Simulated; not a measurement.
# CHAl (singlet): B2PLYP, RKS PBE0, RPA-PBE over a scan of the angle C2–Al1–H3, 6-31G

How well do these functionals follow the top wave-function level for CHAl (singlet) over a scan of the angle C2–Al1–H3?

Program: an electronic-structure code, Gaussian basis. Level of theory: 6-31G, all electrons in the functionals, frozen cores in the correlation of double hybrids and RPA. These are calculated values, not measurements.

Plan: B2PLYP, RKS PBE0, RPA-PBE, at 73.9°; 91.4°; 101.7°; 123.4°; 140.5°; 156.8°; 180.0°.

16 further runs of the same task are left out: 1 for a mislabelled method, 2 for a known fault of the program, 11 that didn't finish, 2 set aside as unsound or not needed.

### Step 1. The system

The geometry derives from a PBE0/def2-TZVP stationary point (not a proven minimum). One angle is set to the value named; bond lengths are kept.

3 atoms, charge 0, spin multiplicity 1.

Atoms are counted from 1 here; the program's logs count them from 0.

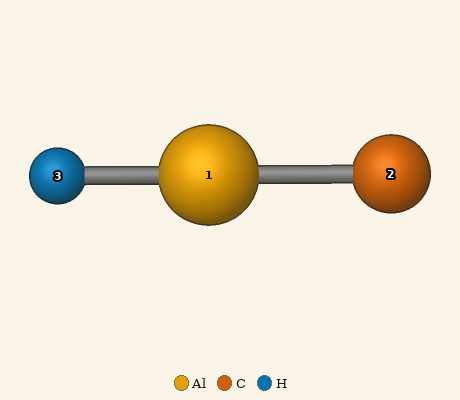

The structure; aluminium amber, carbon orange, hydrogen blue; atoms are numbered from 1 in the order of the file.

No dispersion term is added.

The geometry shown and the zero of energy belong to the point 180.0°. The yardstick, FCI, and other wave-function levels (R restricted, U unrestricted, valence and pair active spaces) come from earlier runs.

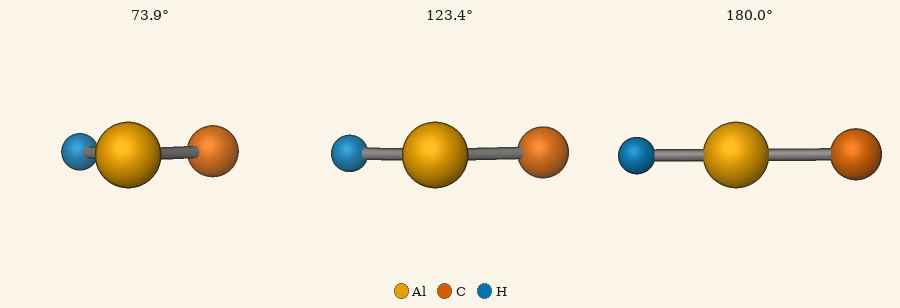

Three points of the scan; sticks are drawn by distance.

### Step 2. B2PLYP, 73.9°

in.yaml

```yaml
crystal:
  periodic: [false, false, false]
  atoms:
    - {symbol: Al, position_ang: [-0.493613, 0.000000, 0.323087]}
    - {symbol: C, position_ang: [1.043596, 0.000000, -0.833180]}
    - {symbol: H, position_ang: [0.777940, 0.000000, 1.279532]}
basis:
  gaussian: {orbitals: 6-31G}
magnetization: {spin_polarized: true, initial_magnetization: 0}
hamiltonian: {xc: {name: B2PLYP}}
correlation: {electrons: outside_noble_gas}
```

Run with:

```bash
dft run in.yaml --threads 1 --pin off --events-out ev --progress --plain --max-ram 2393MiB
```

The program printed:

```text
Functional definition: B2PLYP
  name "B2PLYP"
  cite "Grimme, J. Chem. Phys. 124, 034108 (2006) doi:10.1063/1.2148954"
  cite "Becke, Phys. Rev. A 38, 3098 (1988) doi:10.1103/PhysRevA.38.3098"
  cite "Lee, Yang & Parr, Phys. Rev. B 37, 785 (1988) doi:10.1103/PhysRevB.37.785"
  parameter a = 0.53
  parameter c = 0.27
  exchange = (1 - a)*b88_x + a*exact_x
  correlation = (1 - c)*lyp_c + c*(mp2_os + mp2_ss)
297 factors; integrals over basis functions are off by at most 1.5e-4 eV
mean field evaluation 1: about -7632.5890 eV, gradient 1.7e1 eV
mean field evaluation 2: about -7632.5904 eV, gradient 1.7e1 eV
mean field evaluation 4: about -7634.8369 eV, gradient 1.8e0 eV
mean field evaluation 8: about -7634.8923 eV, gradient 6.6e-2 eV
mean field evaluation 16: about -7634.8925 eV, gradient 3.4e-5 eV
mean field evaluation 32: about -7636.1295 eV, gradient 5.2e-1 eV
mean field evaluation 64: about -7634.0825 eV, gradient 1.1e1 eV
mean field evaluation 96: about -7635.7879 eV, gradient 4.0e0 eV
mean field evaluation 128: about -7635.9722 eV, gradient 1.4e0 eV
mean field -7636.19027534 eV, -280.6248166232 hartree, gradient 1.8e-6 eV, S^2 1.248263; 10 other end points of the search recorded, 0 dependent functions left out
6 core orbitals not correlated: weight in the atoms' cores, before any rotation towards them, 1.000 or more for the frozen orbitals, at most 0.000 for the correlated occupied ones
reference -7636.19039689 eV, -280.6248210898 hartree; 4, 4 occupied and 14, 14 virtual orbitals, 297 factors
second order -3.05524369 eV of doubles, -0.00000000 eV of singles
Total energy: -7637.01531268 eV, -280.6551361861 hartree
```

Run time: 3.5 s. Hardware: 1 thread of Arm Neoverse V2, shared host.

From the report: ⟨S²⟩ of the determinant 1.248 (pure singlet: 0.00). The determinant is far from a pure spin state, so its energy mixes those of several spin states (harmless only where they are near-degenerate, as at dissociation).

### Step 3. B2PLYP, 91.4°

in.yaml

```yaml
crystal:
  periodic: [false, false, false]
  atoms:
    - {symbol: Al, position_ang: [-0.431386, 0.000000, 0.384669]}
    - {symbol: C, position_ang: [0.912036, 0.000000, -0.991987]}
    - {symbol: H, position_ang: [0.679870, 0.000000, 1.523415]}
basis:
  gaussian: {orbitals: 6-31G}
magnetization: {spin_polarized: true, initial_magnetization: 0}
hamiltonian: {xc: {name: B2PLYP}}
correlation: {electrons: outside_noble_gas}
```

Launched as before.

The program printed (excerpt; [...] marks lines left out):

```text
Functional definition: B2PLYP
  name "B2PLYP"
  cite "Grimme, J. Chem. Phys. 124, 034108 (2006) doi:10.1063/1.2148954"
  cite "Becke, Phys. Rev. A 38, 3098 (1988) doi:10.1103/PhysRevA.38.3098"
  cite "Lee, Yang & Parr, Phys. Rev. B 37, 785 (1988) doi:10.1103/PhysRevB.37.785"
[...]
297 factors; integrals over basis functions are off by at most 1.5e-4 eV
[...]
mean field -7636.40385753 eV, -280.6326656238 hartree, gradient 1.3e-6 eV, S^2 1.421516; 14 other end points of the search recorded, 0 dependent functions left out
6 core orbitals not correlated: weight in the atoms' cores, before any rotation towards them, 1.000 or more for the frozen orbitals, at most 0.000 for the correlated occupied ones
reference -7636.40398170 eV, -280.6326701869 hartree; 4, 4 occupied and 14, 14 virtual orbitals, 297 factors
second order -2.61418787 eV of doubles, -0.00000000 eV of singles
Total energy: -7637.10981242 eV, -280.6586089876 hartree
```

Run time: 4.4 s. Hardware: 1 thread of Arm Neoverse V2, shared host.

From the report: ⟨S²⟩ of the determinant 1.422 (pure singlet: 0.00). The determinant is far from a pure spin state, so its energy mixes those of several spin states (harmless only where they are near-degenerate, as at dissociation).

### Step 4. B2PLYP, 101.7°

in.yaml

```yaml
crystal:
  periodic: [false, false, false]
  atoms:
    - {symbol: Al, position_ang: [-0.389964, 0.000000, 0.416811]}
    - {symbol: C, position_ang: [0.824461, 0.000000, -1.074877]}
    - {symbol: H, position_ang: [0.614588, 0.000000, 1.650711]}
basis:
  gaussian: {orbitals: 6-31G}
magnetization: {spin_polarized: true, initial_magnetization: 0}
hamiltonian: {xc: {name: B2PLYP}}
correlation: {electrons: outside_noble_gas}
```

Launched as before.

The program printed (excerpt; [...] marks lines left out):

```text
Functional definition: B2PLYP
  name "B2PLYP"
  cite "Grimme, J. Chem. Phys. 124, 034108 (2006) doi:10.1063/1.2148954"
  cite "Becke, Phys. Rev. A 38, 3098 (1988) doi:10.1103/PhysRevA.38.3098"
  cite "Lee, Yang & Parr, Phys. Rev. B 37, 785 (1988) doi:10.1103/PhysRevB.37.785"
[...]
297 factors; integrals over basis functions are off by at most 1.5e-4 eV
[...]
mean field -7636.52079395 eV, -280.6369629581 hartree, gradient 2.4e-6 eV, S^2 1.449193; 12 other end points of the search recorded, 0 dependent functions left out
6 core orbitals not correlated: weight in the atoms' cores, before any rotation towards them, 1.000 or more for the frozen orbitals, at most 0.000 for the correlated occupied ones
reference -7636.52091899 eV, -280.6369675531 hartree; 4, 4 occupied and 14, 14 virtual orbitals, 297 factors
second order -2.54783638 eV of doubles, -0.00000000 eV of singles
Total energy: -7637.20883481 eV, -280.6622479933 hartree
```

Wall time 3.8 s (1 thread of Arm Neoverse V2, shared host).

From the report: ⟨S²⟩ of the determinant 1.449 (pure singlet: 0.00). The determinant is far from a pure spin state, so its energy mixes those of several spin states (harmless only where they are near-degenerate, as at dissociation).

### Step 5. B2PLYP, 123.4°

in.yaml

```yaml
crystal:
  periodic: [false, false, false]
  atoms:
    - {symbol: Al, position_ang: [-0.292827, 0.000000, 0.473237]}
    - {symbol: C, position_ang: [0.619095, 0.000000, -1.220387]}
    - {symbol: H, position_ang: [0.461500, 0.000000, 1.874174]}
basis:
  gaussian: {orbitals: 6-31G}
magnetization: {spin_polarized: true, initial_magnetization: 0}
hamiltonian: {xc: {name: B2PLYP}}
correlation: {electrons: outside_noble_gas}
```

Launched as before.

The program printed (excerpt; [...] marks lines left out):

```text
Functional definition: B2PLYP
  name "B2PLYP"
  cite "Grimme, J. Chem. Phys. 124, 034108 (2006) doi:10.1063/1.2148954"
  cite "Becke, Phys. Rev. A 38, 3098 (1988) doi:10.1103/PhysRevA.38.3098"
  cite "Lee, Yang & Parr, Phys. Rev. B 37, 785 (1988) doi:10.1103/PhysRevB.37.785"
[...]
297 factors; integrals over basis functions are off by at most 1.5e-4 eV
[...]
mean field -7636.63667064 eV, -280.6412213476 hartree, gradient 1.4e-6 eV, S^2 1.409131; 15 other end points of the search recorded, 0 dependent functions left out
6 core orbitals not correlated: weight in the atoms' cores, before any rotation towards them, 1.000 or more for the frozen orbitals, at most 0.000 for the correlated occupied ones
reference -7636.63679814 eV, -280.6412260334 hartree; 4, 4 occupied and 14, 14 virtual orbitals, 297 factors
second order -2.65804127 eV of doubles, -0.00000000 eV of singles
Total energy: -7637.35446929 eV, -280.6675999614 hartree
```

It took 5.5 s on 1 thread of Arm Neoverse V2, shared host.

From the report: ⟨S²⟩ of the determinant 1.409 (pure singlet: 0.00). The determinant is far from a pure spin state, so its energy mixes those of several spin states (harmless only where they are near-degenerate, as at dissociation).

### Step 6. B2PLYP, 140.5°

in.yaml

```yaml
crystal:
  periodic: [false, false, false]
  atoms:
    - {symbol: Al, position_ang: [-0.208719, 0.000000, 0.505861]}
    - {symbol: C, position_ang: [0.441274, 0.000000, -1.304519]}
    - {symbol: H, position_ang: [0.328944, 0.000000, 2.003376]}
basis:
  gaussian: {orbitals: 6-31G}
magnetization: {spin_polarized: true, initial_magnetization: 0}
hamiltonian: {xc: {name: B2PLYP}}
correlation: {electrons: outside_noble_gas}
```

Same command.

The program printed (excerpt; [...] marks lines left out):

```text
Functional definition: B2PLYP
  name "B2PLYP"
  cite "Grimme, J. Chem. Phys. 124, 034108 (2006) doi:10.1063/1.2148954"
  cite "Becke, Phys. Rev. A 38, 3098 (1988) doi:10.1103/PhysRevA.38.3098"
  cite "Lee, Yang & Parr, Phys. Rev. B 37, 785 (1988) doi:10.1103/PhysRevB.37.785"
[...]
297 factors; integrals over basis functions are off by at most 1.5e-4 eV
[...]
mean field -7636.60944345 eV, -280.6402207670 hartree, gradient 1.8e-6 eV, S^2 1.299305; 16 other end points of the search recorded, 0 dependent functions left out
6 core orbitals not correlated: weight in the atoms' cores, before any rotation towards them, 1.000 or more for the frozen orbitals, at most 0.000 for the correlated occupied ones
reference -7636.60957278 eV, -280.6402255199 hartree; 4, 4 occupied and 14, 14 virtual orbitals, 297 factors
second order -2.95370884 eV of doubles, -0.00000000 eV of singles
Total energy: -7637.40707417 eV, -280.6695331552 hartree
```

Wall time 6.5 s (1 thread of Arm Neoverse V2, shared host).

From the report: ⟨S²⟩ of the determinant 1.299 (pure singlet: 0.00). The determinant is far from a pure spin state, so its energy mixes those of several spin states (harmless only where they are near-degenerate, as at dissociation).

### Step 7. B2PLYP, 156.8°

in.yaml

```yaml
crystal:
  periodic: [false, false, false]
  atoms:
    - {symbol: Al, position_ang: [-0.235572, 0.000000, 0.108543]}
    - {symbol: C, position_ang: [0.151207, 0.000000, -1.775699]}
    - {symbol: H, position_ang: [0.084365, 0.000000, 1.667156]}
basis:
  gaussian: {orbitals: 6-31G}
magnetization: {spin_polarized: true, initial_magnetization: 0}
hamiltonian: {xc: {name: B2PLYP}}
correlation: {electrons: outside_noble_gas}
```

Same command.

The program printed (excerpt; [...] marks lines left out):

```text
Functional definition: B2PLYP
  name "B2PLYP"
  cite "Grimme, J. Chem. Phys. 124, 034108 (2006) doi:10.1063/1.2148954"
  cite "Becke, Phys. Rev. A 38, 3098 (1988) doi:10.1103/PhysRevA.38.3098"
  cite "Lee, Yang & Parr, Phys. Rev. B 37, 785 (1988) doi:10.1103/PhysRevB.37.785"
[...]
297 factors; integrals over basis functions are off by at most 1.4e-4 eV
[...]
mean field -7636.53493378 eV, -280.6374825870 hartree, gradient 1.5e-6 eV, S^2 1.114795; 11 other end points of the search recorded, 0 dependent functions left out
6 core orbitals not correlated: weight in the atoms' cores, before any rotation towards them, 1.000 or more for the frozen orbitals, at most 0.000 for the correlated occupied ones
reference -7636.53506206 eV, -280.6374873012 hartree; 4, 4 occupied and 14, 14 virtual orbitals, 297 factors
second order -3.49285353 eV of doubles, -0.00000000 eV of singles
Total energy: -7637.47813251 eV, -280.6721445012 hartree
```

It took 5.5 s on 1 thread of Arm Neoverse V2, shared host.

From the report: ⟨S²⟩ of the determinant 1.115 (pure singlet: 0.00). The determinant is far from a pure spin state, so its energy mixes those of several spin states (harmless only where they are near-degenerate, as at dissociation).

### Step 8. B2PLYP, 180.0°

in.yaml

```yaml
crystal:
  periodic: [false, false, false]
  atoms:
    - {symbol: Al, position_ang: [0.000000, 0.000000, 0.110806]}
    - {symbol: C, position_ang: [0.000000, 0.000000, -1.812723]}
    - {symbol: H, position_ang: [0.000000, 0.000000, 1.701917]}
basis:
  gaussian: {orbitals: 6-31G}
magnetization: {spin_polarized: true, initial_magnetization: 0}
hamiltonian: {xc: {name: B2PLYP}}
correlation: {electrons: outside_noble_gas}
```

Launched as before.

The program printed (excerpt; [...] marks lines left out):

```text
Functional definition: B2PLYP
  name "B2PLYP"
  cite "Grimme, J. Chem. Phys. 124, 034108 (2006) doi:10.1063/1.2148954"
  cite "Becke, Phys. Rev. A 38, 3098 (1988) doi:10.1103/PhysRevA.38.3098"
  cite "Lee, Yang & Parr, Phys. Rev. B 37, 785 (1988) doi:10.1103/PhysRevB.37.785"
[...]
297 factors; integrals over basis functions are off by at most 1.3e-4 eV
[...]
mean field -7636.50004477 eV, -280.6362004395 hartree, gradient 8.5e-6 eV, S^2 1.000000; 10 other end points of the search recorded, 0 dependent functions left out
6 core orbitals not correlated: weight in the atoms' cores, before any rotation towards them, 1.000 or more for the frozen orbitals, at most 0.000 for the correlated occupied ones
reference -7636.50017404 eV, -280.6362051901 hartree; 4, 4 occupied and 14, 14 virtual orbitals, 297 factors
second order -3.83262945 eV of doubles, -0.00000000 eV of singles
Total energy: -7637.53498399 eV, -280.6742337545 hartree
```

It took 2.4 s on 1 thread of Arm Neoverse V2, shared host.

From the report: ⟨S²⟩ of the determinant 1.000 (pure singlet: 0.00). The determinant is far from a pure spin state, so its energy mixes those of several spin states (harmless only where they are near-degenerate, as at dissociation).

### Step 9. RKS PBE0, 73.9°

in.yaml

```yaml
crystal:
  periodic: [false, false, false]
  atoms:
    - {symbol: Al, position_ang: [-0.493613, 0.000000, 0.323087]}
    - {symbol: C, position_ang: [1.043596, 0.000000, -0.833180]}
    - {symbol: H, position_ang: [0.777940, 0.000000, 1.279532]}
basis:
  gaussian: {orbitals: 6-31G}
hamiltonian: {xc: {name: PBE0}}
```

Launched as before.

The program printed:

```text
Functional definition: PBE0
  name "PBE0"
  cite "Adamo & Barone, J. Chem. Phys. 110, 6158 (1999) doi:10.1063/1.478522"
  cite "Perdew, Burke & Ernzerhof, Phys. Rev. Lett. 77, 3865 (1996) doi:10.1103/PhysRevLett.77.3865"
  parent pbe
  parameter a = 0.25
  parameter kappa = 0.804
  parameter beta = 0.06672455060314922
  exchange = (1 - a)*pbe_x(kappa = kappa, mu = beta*pi^2/3) + a*exact_x
  correlation = pbe_c(beta = beta)
297 factors; integrals over basis functions are off by at most 1.5e-4 eV
mean field evaluation 1: about -7631.6742 eV, gradient 3.5e1 eV
mean field evaluation 2: about -7593.4092 eV, gradient 8.0e1 eV
mean field evaluation 4: about -7636.5836 eV, gradient 2.5e0 eV
mean field evaluation 8: about -7636.6168 eV, gradient 6.7e-2 eV
mean field evaluation 16: about -7636.6169 eV, gradient 1.7e-5 eV
mean field -7636.61686574 eV, -280.6404935310 hartree, gradient 6.6e-6 eV, S^2 0.000000; 1 other end points of the search recorded, 0 dependent functions left out
reference -7636.61688935 eV, -280.6404943988 hartree; 10, 10 occupied and 14, 14 virtual orbitals, 297 factors
Total energy: -7636.61688935 eV, -280.6404943988 hartree
```

It took 0.39 s on 1 thread of Arm Neoverse V2, shared host.

### Step 10. RKS PBE0, 91.4°

in.yaml

```yaml
crystal:
  periodic: [false, false, false]
  atoms:
    - {symbol: Al, position_ang: [-0.431386, 0.000000, 0.384669]}
    - {symbol: C, position_ang: [0.912036, 0.000000, -0.991987]}
    - {symbol: H, position_ang: [0.679870, 0.000000, 1.523415]}
basis:
  gaussian: {orbitals: 6-31G}
hamiltonian: {xc: {name: PBE0}}
```

Same command.

The program printed:

```text
Functional definition: PBE0
  name "PBE0"
  cite "Adamo & Barone, J. Chem. Phys. 110, 6158 (1999) doi:10.1063/1.478522"
  cite "Perdew, Burke & Ernzerhof, Phys. Rev. Lett. 77, 3865 (1996) doi:10.1103/PhysRevLett.77.3865"
  parent pbe
  parameter a = 0.25
  parameter kappa = 0.804
  parameter beta = 0.06672455060314922
  exchange = (1 - a)*pbe_x(kappa = kappa, mu = beta*pi^2/3) + a*exact_x
  correlation = pbe_c(beta = beta)
297 factors; integrals over basis functions are off by at most 1.5e-4 eV
mean field evaluation 1: about -7632.4146 eV, gradient 3.1e1 eV
mean field evaluation 2: about -7596.4817 eV, gradient 7.6e1 eV
mean field evaluation 4: about -7636.5858 eV, gradient 2.4e0 eV
mean field evaluation 8: about -7636.6147 eV, gradient 6.4e-2 eV
mean field evaluation 16: about -7636.6147 eV, gradient 3.3e-5 eV
mean field -7636.61474595 eV, -280.6404156302 hartree, gradient 2.1e-6 eV, S^2 0.000000; 1 other end points of the search recorded, 0 dependent functions left out
reference -7636.61477064 eV, -280.6404165376 hartree; 10, 10 occupied and 14, 14 virtual orbitals, 297 factors
Total energy: -7636.61477064 eV, -280.6404165376 hartree
```

Run time: 0.42 s. Hardware: 1 thread of Arm Neoverse V2, shared host.

### Step 11. RKS PBE0, 101.7°

in.yaml

```yaml
crystal:
  periodic: [false, false, false]
  atoms:
    - {symbol: Al, position_ang: [-0.389964, 0.000000, 0.416811]}
    - {symbol: C, position_ang: [0.824461, 0.000000, -1.074877]}
    - {symbol: H, position_ang: [0.614588, 0.000000, 1.650711]}
basis:
  gaussian: {orbitals: 6-31G}
hamiltonian: {xc: {name: PBE0}}
```

The command is unchanged.

The program printed:

```text
Functional definition: PBE0
  name "PBE0"
  cite "Adamo & Barone, J. Chem. Phys. 110, 6158 (1999) doi:10.1063/1.478522"
  cite "Perdew, Burke & Ernzerhof, Phys. Rev. Lett. 77, 3865 (1996) doi:10.1103/PhysRevLett.77.3865"
  parent pbe
  parameter a = 0.25
  parameter kappa = 0.804
  parameter beta = 0.06672455060314922
  exchange = (1 - a)*pbe_x(kappa = kappa, mu = beta*pi^2/3) + a*exact_x
  correlation = pbe_c(beta = beta)
297 factors; integrals over basis functions are off by at most 1.5e-4 eV
mean field evaluation 1: about -7632.7369 eV, gradient 3.0e1 eV
mean field evaluation 2: about -7597.2686 eV, gradient 7.6e1 eV
mean field evaluation 4: about -7636.6813 eV, gradient 1.9e0 eV
mean field evaluation 8: about -7636.6990 eV, gradient 9.1e-2 eV
mean field evaluation 16: about -7636.6990 eV, gradient 1.2e-5 eV
mean field -7636.69903801 eV, -280.6435133064 hartree, gradient 4.2e-6 eV, S^2 0.000000; 1 other end points of the search recorded, 0 dependent functions left out
reference -7636.69906306 eV, -280.6435142269 hartree; 10, 10 occupied and 14, 14 virtual orbitals, 297 factors
Total energy: -7636.69906306 eV, -280.6435142269 hartree
```

Run time: 0.42 s. Hardware: 1 thread of Arm Neoverse V2, shared host.

### Step 12. RKS PBE0, 123.4°

in.yaml

```yaml
crystal:
  periodic: [false, false, false]
  atoms:
    - {symbol: Al, position_ang: [-0.292827, 0.000000, 0.473237]}
    - {symbol: C, position_ang: [0.619095, 0.000000, -1.220387]}
    - {symbol: H, position_ang: [0.461500, 0.000000, 1.874174]}
basis:
  gaussian: {orbitals: 6-31G}
hamiltonian: {xc: {name: PBE0}}
```

Launched as before.

The program printed:

```text
Functional definition: PBE0
  name "PBE0"
  cite "Adamo & Barone, J. Chem. Phys. 110, 6158 (1999) doi:10.1063/1.478522"
  cite "Perdew, Burke & Ernzerhof, Phys. Rev. Lett. 77, 3865 (1996) doi:10.1103/PhysRevLett.77.3865"
  parent pbe
  parameter a = 0.25
  parameter kappa = 0.804
  parameter beta = 0.06672455060314922
  exchange = (1 - a)*pbe_x(kappa = kappa, mu = beta*pi^2/3) + a*exact_x
  correlation = pbe_c(beta = beta)
297 factors; integrals over basis functions are off by at most 1.5e-4 eV
mean field evaluation 1: about -7633.2793 eV, gradient 2.9e1 eV
mean field evaluation 2: about -7598.3365 eV, gradient 7.6e1 eV
mean field evaluation 4: about -7636.8901 eV, gradient 1.3e0 eV
mean field evaluation 8: about -7636.8978 eV, gradient 1.5e-1 eV
mean field evaluation 16: about -7636.8979 eV, gradient 2.9e-5 eV
mean field -7636.89789692 eV, -280.6508212367 hartree, gradient 3.5e-6 eV, S^2 0.000000; 1 other end points of the search recorded, 0 dependent functions left out
reference -7636.89792126 eV, -280.6508221308 hartree; 10, 10 occupied and 14, 14 virtual orbitals, 297 factors
Total energy: -7636.89792126 eV, -280.6508221308 hartree
```

It took 0.51 s on 1 thread of Arm Neoverse V2, shared host.

### Step 13. RKS PBE0, 140.5°

in.yaml

```yaml
crystal:
  periodic: [false, false, false]
  atoms:
    - {symbol: Al, position_ang: [-0.208719, 0.000000, 0.505861]}
    - {symbol: C, position_ang: [0.441274, 0.000000, -1.304519]}
    - {symbol: H, position_ang: [0.328944, 0.000000, 2.003376]}
basis:
  gaussian: {orbitals: 6-31G}
hamiltonian: {xc: {name: PBE0}}
```

Same command.

The program printed:

```text
Functional definition: PBE0
  name "PBE0"
  cite "Adamo & Barone, J. Chem. Phys. 110, 6158 (1999) doi:10.1063/1.478522"
  cite "Perdew, Burke & Ernzerhof, Phys. Rev. Lett. 77, 3865 (1996) doi:10.1103/PhysRevLett.77.3865"
  parent pbe
  parameter a = 0.25
  parameter kappa = 0.804
  parameter beta = 0.06672455060314922
  exchange = (1 - a)*pbe_x(kappa = kappa, mu = beta*pi^2/3) + a*exact_x
  correlation = pbe_c(beta = beta)
297 factors; integrals over basis functions are off by at most 1.5e-4 eV
mean field evaluation 1: about -7633.6124 eV, gradient 2.9e1 eV
mean field evaluation 2: about -7599.6288 eV, gradient 7.6e1 eV
mean field evaluation 4: about -7637.0112 eV, gradient 1.5e0 eV
mean field evaluation 8: about -7637.0198 eV, gradient 1.4e-1 eV
mean field evaluation 16: about -7637.0199 eV, gradient 2.0e-5 eV
mean field -7637.01987406 eV, -280.6553038138 hartree, gradient 8.2e-7 eV, S^2 0.000000; 1 other end points of the search recorded, 0 dependent functions left out
reference -7637.01989853 eV, -280.6553047129 hartree; 10, 10 occupied and 14, 14 virtual orbitals, 297 factors
Total energy: -7637.01989853 eV, -280.6553047129 hartree
```

Run time: 0.54 s. Hardware: 1 thread of Arm Neoverse V2, shared host.

(Continued in part 2 of 2.)
